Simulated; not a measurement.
# ZnO (P6_3mc): the host for defect calculations, part 3 of 3

Aim: the runs on the perfect crystal ZnO (P6_3mc) that a defect calculation needs first.

Plane-wave PAW DFT, r2SCAN; relaxation of the host's cell and atoms; PAW set soft_1 (the session's first sound run).

So far: Set-up; Host cell relaxation; Primitive cell on a dense mesh; Self-consistent run; Defect free supercell relaxed from its symmetric sites.

### 6. Defect free supercell relaxed from displaced atoms

This step: plane-wave PAW DFT, r2SCAN; relaxation of the defect-free supercell from random displacements, a test of the host's stability; PAW set soft_1.

Contents of pristine.rattled/input.yaml:

```yaml
crystal:
  lattice:
    - [6.4697909873, 0.0, 0.0]
    - [-3.2348954936, 5.6030033522, 0.0]
    - [0.0, 0.0, 10.4244170012]
  atoms:
    - { symbol: Zn, position: [0.3333333334, 0.1666666666, 0.250208758] }
    - { symbol: Zn, position: [0.1666666666, 0.3333333334, 0.000208758] }
    - { symbol: O, position: [0.3333333334, 0.1666666666, 0.439946242] }
    - { symbol: O, position: [0.1666666666, 0.3333333334, 0.189946242] }
    - { symbol: Zn, position: [0.3333333334, 0.1666666666, 0.750208758] }
    - { symbol: Zn, position: [0.1666666666, 0.3333333334, 0.500208758] }
    - { symbol: O, position: [0.3333333334, 0.1666666666, 0.939946242] }
    - { symbol: O, position: [0.1666666666, 0.3333333334, 0.689946242] }
    - { symbol: Zn, position: [0.3333333334, 0.6666666666, 0.250208758] }
    - { symbol: Zn, position: [0.1666666666, 0.8333333333, 0.000208758] }
    - { symbol: O, position: [0.3333333334, 0.6666666666, 0.439946242] }
    - { symbol: O, position: [0.1666666666, 0.8333333333, 0.189946242] }
    - { symbol: Zn, position: [0.3333333334, 0.6666666666, 0.750208758] }
    - { symbol: Zn, position: [0.1666666666, 0.8333333333, 0.500208758] }
    - { symbol: O, position: [0.3333333334, 0.6666666666, 0.939946242] }
    - { symbol: O, position: [0.1666666666, 0.8333333333, 0.689946242] }
    - { symbol: Zn, position: [0.8333333333, 0.1666666666, 0.250208758] }
    - { symbol: Zn, position: [0.6666666666, 0.3333333334, 0.000208758] }
    - { symbol: O, position: [0.8333333333, 0.1666666666, 0.439946242] }
    - { symbol: O, position: [0.6666666666, 0.3333333334, 0.189946242] }
    - { symbol: Zn, position: [0.8333333333, 0.1666666666, 0.750208758] }
    - { symbol: Zn, position: [0.6666666666, 0.3333333334, 0.500208758] }
    - { symbol: O, position: [0.8333333333, 0.1666666666, 0.939946242] }
    - { symbol: O, position: [0.6666666666, 0.3333333334, 0.689946242] }
    - { symbol: Zn, position: [0.8333333333, 0.6666666666, 0.250208758] }
    - { symbol: Zn, position: [0.6666666666, 0.8333333333, 0.000208758] }
    - { symbol: O, position: [0.8333333333, 0.6666666666, 0.439946242] }
    - { symbol: O, position: [0.6666666666, 0.8333333333, 0.189946242] }
    - { symbol: Zn, position: [0.8333333333, 0.6666666666, 0.750208758] }
    - { symbol: Zn, position: [0.6666666666, 0.8333333333, 0.500208758] }
    - { symbol: O, position: [0.8333333333, 0.6666666666, 0.939946242] }
    - { symbol: O, position: [0.6666666666, 0.8333333333, 0.689946242] }
basis:
  ecutwfc: 500
  xc_grid: 2
hamiltonian:
  xc: r2scan
  pseudopotentials: { kind: paw, paw: { folder: soft_1 } }
kpoints:
  mp_grid: { grid: [1, 1, 1], shift: [0.25, 0.25, 0.25] }
scf:
  occupations: { method: fermi_dirac, width: 0.01 }
  max_iter: 80
output:
  forces: true
relax:
  f_tol: 0.01
  max_steps: 120
  random_displacement: { amplitude: 0.08, seed: 9346 }
checkpoint:
  write: "../pristine.rattled.run"
  compress: false
  write_wavefunctions: false
  write_every: 100000
```

The run is started by

```console
> dft run input.yaml --threads 4 --pin off --max-ram 7536MiB --backend cpu --events-out ev --progress --plain --runs-dir out
```

Numbers of over 12 decimals in the logs are rounded to 6 here.

The program printed:

```text
[...]
Crystal: 32 atoms, lattice volume = 377.888 Å³
Basis set: ecut = 500 eV, 9573 PW (Γ), exchange–correlation on 96×96×160 points (8 copies of the dense FFT grid, shifted against one another)
Bands: 176, of which v1, the nominal top of the filled ones, is band 144 counted from 1 (143 counted from 0)
Symmetry: 1 space group operations
k-points: 1
[...]
SCF iter   1: F=—  HF=-62327.604885 eV  |F-HF|=—  |Δ(HF+E_count)|=         —  Δρ=1.25e-1  dr2=3.05e1  dr2_τ=6.36e-1  ethr=3.10e-3  ⟨swp⟩=6.0  Hψ=756  notcnv=0
[...]
SCF iter  10: F=-62319.649976 eV  HF=-62319.649977 eV  |F-HF|=1.57e-6  |Δ(HF+E_count)|=   2.24e-6  Δρ=2.70e-5  dr2=2.07e-6  dr2_τ=2.50e-7  ethr=8.68e-10  ⟨swp⟩=4.0  Hψ=591  notcnv=0
SCF 1 converged in 10 iterations: F = -62319.649976 eV  dr2 = 2.07e-6
[...]
relax step   1: F+E_penalty+E_count = -62319.64997564 eV  Δ(F+E_penalty+E_count) = +0.000e0 eV  max|allowed force component| = 1.714e0 eV/Å  Δτ_max = 0.0000 Å  (10 SCF iters, dr2 threshold 2.50e-6 eV, accepted)
[...]
relax step   2: F+E_penalty+E_count = -62320.24938037 eV  Δ(F+E_penalty+E_count) = -5.994e-1 eV  max|allowed force component| = 1.090e0 eV/Å  Δτ_max = 0.0466 Å  (7 SCF iters, dr2 threshold 1.00e-4 eV, accepted)
relax step   3: F+E_penalty+E_count = -62320.64638584 eV  Δ(F+E_penalty+E_count) = -3.970e-1 eV  max|allowed force component| = 3.122e-2 eV/Å  Δτ_max = 0.0724 Å  (7 SCF iters, dr2 threshold 7.42e-5 eV, accepted)
relax step   4: F+E_penalty+E_count = -62320.64638814 eV  Δ(F+E_penalty+E_count) = -2.301e-6 eV  max|allowed force component| = 3.115e-2 eV/Å  Δτ_max = 0.0000 Å  (5 SCF iters, accepted)
relax step   5: F+E_penalty+E_count = -62320.64717136 eV  Δ(F+E_penalty+E_count) = -7.832e-4 eV  max|allowed force component| = 1.849e-2 eV/Å  Δτ_max = 0.0118 Å  (7 SCF iters, accepted)
relax step   6: F+E_penalty+E_count = -62320.64215897 eV  Δ(F+E_penalty+E_count) = +5.012e-3 eV  max|allowed force component| = 5.091e-2 eV/Å  Δτ_max = 0.0174 Å  (7 SCF iters, dr2 threshold 1.20e-7 eV, rejected (line search))
SCF iter   1: F=—  HF=-62320.624919 eV  |F-HF|=—  |Δ(HF+E_count)|=         —  Δρ=3.45e-3  dr2=2.03e-2  dr2_τ=8.32e-2  ethr=7.05e-5  ⟨swp⟩=5.0  Hψ=396  notcnv=0  defer=15
[...]
SCF iter   7: F=-62320.647533 eV  HF=-62320.647533 eV  |F-HF|=6.83e-9  |Δ(HF+E_count)|=   1.88e-7  Δρ=3.12e-6  dr2=3.46e-8  dr2_τ=1.23e-9  ethr=3.47e-11  ⟨swp⟩=3.0  Hψ=708  notcnv=0
SCF 7 converged in 7 iterations: F = -62320.647533 eV  dr2 = 3.46e-8
relax step   7: F+E_penalty+E_count = -62320.64753345 eV  Δ(F+E_penalty+E_count) = -3.621e-4 eV  max|allowed force component| = 3.707e-3 eV/Å  Δτ_max = 0.0041 Å  (7 SCF iters, accepted)
[...]
SCF iter   2: F=-62320.647533 eV  HF=-62320.647533 eV  |F-HF|=3.81e-9  |Δ(HF+E_count)|=   6.60e-9  Δρ=1.95e-6  dr2=1.49e-8  dr2_τ=2.45e-10  ethr=1.20e-11  ⟨swp⟩=3.0  Hψ=439  notcnv=0
SCF 8 converged in 2 iterations: F = -62320.647533 eV  dr2 = 1.49e-8
SCF converged after 2 iterations
Free energy (F): -62320.647533 eV
[...]
Internal energy: -62320.647533 eV  (E = F + TS)
E sigma→0 (E₀):  -62320.647533 eV
Fermi energy:    8.399804 eV
[...]
--- Forces (eV/Å), atoms counted from 1 ---
  atom   1  Zn     0.00277427     0.00073518     0.00114360
  atom   2  Zn    -0.00278987    -0.00283829    -0.00042817
  atom   3  O      0.00157232     0.00069203    -0.00044083
  atom   4  O     -0.00153365     0.00157302     0.00252279
  atom   5  Zn     0.00029281     0.00069697    -0.00060170
  atom   6  Zn    -0.00331290    -0.00077609    -0.00185248
  atom   7  O     -0.00073438     0.00036935     0.00129211
  atom   8  O     -0.00009436    -0.00038822     0.00058630
  atom   9  Zn    -0.00080834    -0.00000376    -0.00090023
  atom  10  Zn    -0.00119917    -0.00151412     0.00179946
  atom  11  O      0.00114282     0.00077460     0.00056553
  atom  12  O      0.00073338     0.00043975     0.00225288
  atom  13  Zn     0.00052434     0.00037882     0.00172114
  atom  14  Zn     0.00324562    -0.00089741    -0.00171399
  atom  15  O     -0.00039559     0.00019387     0.00037565
  atom  16  O     -0.00048309    -0.00077370     0.00009501
  atom  17  Zn    -0.00011172     0.00110761     0.00113681
  atom  18  Zn     0.00006710    -0.00267319     0.00111186
  atom  19  O      0.00090946     0.00019765    -0.00155812
  atom  20  O     -0.00057543    -0.00058218     0.00244167
  atom  21  Zn     0.00111553     0.00182386    -0.00102112
  atom  22  Zn    -0.00370354     0.00133186     0.00176116
  atom  23  O      0.00023625     0.00135722     0.00273295
  atom  24  O      0.00018794     0.00000424    -0.00159718
  atom  25  Zn     0.00177518     0.00050822     0.00043305
  atom  26  Zn     0.00073833    -0.00196032    -0.00072389
  atom  27  O     -0.00085183    -0.00190339     0.00012177
  atom  28  O     -0.00033568     0.00086774     0.00268424
  atom  29  Zn     0.00195873     0.00061337     0.00067869
  atom  30  Zn    -0.00080152    -0.00191212     0.00098855
  atom  31  O      0.00086871     0.00175752     0.00086143
  atom  32  O      0.00026898    -0.00120251    -0.00231389
  max |Σ_I F_I| component: 1.42e-2 eV/Å
--- Relaxed structure (7 steps of the walk, 6 accepted, 0 SCFs on fresh bases) ---
  F+E_penalty+E_count = -62320.64753345 eV   max|allowed force component| = 3.707e-3 eV/Å
  atoms:
    - { symbol: Zn, position: [0.334673, 0.166164, 0.249619] }
    - { symbol: Zn, position: [0.164966, 0.336532, -0.000368] }
    - { symbol: O, position: [0.332130, 0.169082, 0.440154] }
    - { symbol: O, position: [0.167516, 0.333592, 0.190134] }
    - { symbol: Zn, position: [0.334759, 0.166305, 0.749659] }
    - { symbol: Zn, position: [0.164917, 0.336421, 0.499684] }
    - { symbol: O, position: [0.332216, 0.169169, 0.940153] }
    - { symbol: O, position: [0.167492, 0.333658, 0.690178] }
    - { symbol: Zn, position: [0.334712, 0.666245, 0.249674] }
    - { symbol: Zn, position: [0.164809, 0.836443, -0.000404] }
    - { symbol: O, position: [0.332054, 0.669134, 0.440182] }
    - { symbol: O, position: [0.167395, 0.833525, 0.190118] }
    - { symbol: Zn, position: [0.334711, 0.666318, 0.749613] }
    - { symbol: Zn, position: [0.164642, 0.836393, 0.499688] }
    - { symbol: O, position: [0.332190, 0.669203, 0.940133] }
    - { symbol: O, position: [0.167425, 0.833660, 0.690184] }
    - { symbol: Zn, position: [0.834777, 0.166239, 0.249622] }
    - { symbol: Zn, position: [0.664889, 0.336507, -0.000370] }
    - { symbol: O, position: [0.832220, 0.169131, 0.440160] }
    - { symbol: O, position: [0.667461, 0.333555, 0.190141] }
    - { symbol: Zn, position: [0.834740, 0.166309, 0.749668] }
    - { symbol: Zn, position: [0.664848, 0.336318, 0.499615] }
    - { symbol: O, position: [0.832241, 0.169216, 0.940153] }
    - { symbol: O, position: [0.667477, 0.333647, 0.690158] }
    - { symbol: Zn, position: [0.834659, 0.666200, 0.249632] }
    - { symbol: Zn, position: [0.664828, 0.836529, -0.000354] }
    - { symbol: O, position: [0.832054, 0.669097, 0.440157] }
    - { symbol: O, position: [0.667434, 0.833576, 0.190143] }
    - { symbol: Zn, position: [0.834639, 0.666284, 0.749634] }
    - { symbol: Zn, position: [0.664757, 0.836429, 0.499638] }
    - { symbol: O, position: [0.832111, 0.669173, 0.940144] }
    - { symbol: O, position: [0.667459, 0.833700, 0.690170] }
```

Elapsed: 29 s, on 4 threads of AMD EPYC 7B13 (Zen 3), shared host; peak memory 0.94 GiB.

Relaxation path:

```
step  energy less that of the first step (eV)  largest force component (eV/Å)
   1                                   0.0000                          1.7137
   2                                  -0.5994                          1.0896
   3                                  -0.9964                          0.0312
   4                                  -0.9964                          0.0312
   5                                  -0.9972                          0.0185
   6                                  -0.9922                          0.0509
   7                                  -0.9976                          0.0037
```

Relaxation step 6 was tried and not accepted.

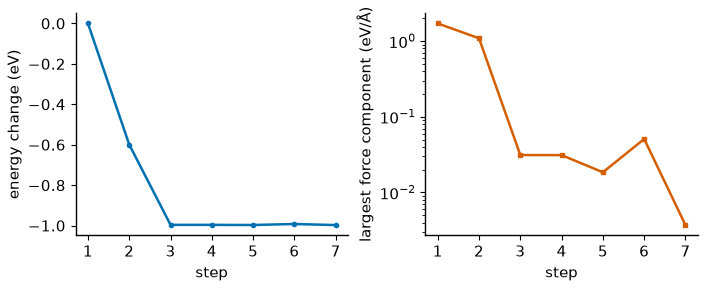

Energy and largest force along the relaxation.

The atoms that moved most (Å, from the sites as typed, ahead of the random displacement, the mean shift of all atoms taken out):

```
atom      dx      dy      dz  length
Zn14  -0.017   0.009  -0.004   0.020
Zn17   0.017  -0.010  -0.004   0.020
Zn26  -0.016   0.010  -0.004   0.020
 Zn1   0.016  -0.010  -0.004   0.020
Zn30  -0.017   0.010  -0.004   0.020
Zn10  -0.016   0.010  -0.005   0.020
Zn25   0.016  -0.010  -0.004   0.019
Zn18  -0.016   0.010  -0.004   0.019
```

The relaxed structure:

```xyz
32
Lattice="6.4698 0.0000 0.0000 -3.2349 5.6030 0.0000 0.0000 0.0000 10.4244" Properties=species:S:1:pos:R:3 pbc="T T T"
Zn    1.6277    0.9310    2.6021
Zn   -0.0213    1.8856   -0.0038
O     1.6019    0.9474    4.5883
O     0.0047    1.8691    1.9820
Zn    1.6278    0.9318    7.8148
Zn   -0.0213    1.8850    5.2089
O     1.6021    0.9479    9.8005
O     0.0043    1.8695    7.1947
Zn    0.0103    3.7330    2.6027
Zn   -1.6395    4.6866   -0.0042
O    -0.0163    3.7492    4.5886
O    -1.6134    4.6702    1.9819
Zn    0.0100    3.7334    7.8143
Zn   -1.6404    4.6863    5.2090
O    -0.0156    3.7495    9.8003
O    -1.6136    4.6710    7.1948
Zn    4.8631    0.9314    2.6022
Zn    3.2131    1.8854   -0.0039
O     4.8372    0.9476    4.5884
O     3.2393    1.8689    1.9821
Zn    4.8626    0.9318    7.8149
Zn    3.2135    1.8844    5.2082
O     4.8370    0.9481    9.8006
O     3.2391    1.8694    7.1945
Zn    3.2450    3.7327    2.6023
Zn    1.5952    4.6871   -0.0037
O     3.2188    3.7490    4.5884
O     1.6216    4.6705    1.9821
Zn    3.2446    3.7332    7.8145
Zn    1.5951    4.6865    5.2084
O     3.2189    3.7494    9.8005
O     1.6214    4.6712    7.1946
```

The relaxation ends 31 meV an atom lower than the displaced start, with a largest force component of 0.0037 eV/Å.

### 7. Outcome

```json
{
  "primitive cell vectors, lengths": "3.235, 3.235, 5.212 Å",
  "supercell relaxed in its symmetry less the displaced and relaxed one": "0.000 eV",
  "energy an atom at one point at (¼, ¼, ¼) less that on the dense mesh": "-0.054 eV"
}
```

Step 2: The cell shrank by 0.3 % in volume. Step 5: From the first step to the last the energy fell by 0.011 eV, and the largest move was 0.019 Å (Zn13 and 15 other atoms alike). Step 6: The energy fell by 0.998 eV from the randomly displaced start; against the sites as typed, Zn14 ends farthest off, by 0.02 Å, once the mean shift is taken out. The displaced cell ends within 0.01 eV of the symmetric one relaxed in its symmetry; both have left the space group of the host as typed, so the structure that they share lies below it at these k-points. All at zero temperature.

[Logs are printed without paths, hosts, clocks, repeated set-up lines and the standing remarks that a program may print on its own settings, such as how far it seeks lower states.]

[Hosts, paths, dates, database ids (printed as entryN), source tags and the programs' standing remarks are cut or masked in the printed files.]

[Runs of the host that timed out are not shown.]

[For some hosts the program warned that the k-mesh of the response run may be too coarse for force constants and the static dielectric constant; such warnings are not always shown.]

[The program warned that the k-mesh of a response run behind this text may be too coarse: force constants, and the static dielectric constant and all else formed from them, are not shown converged.]
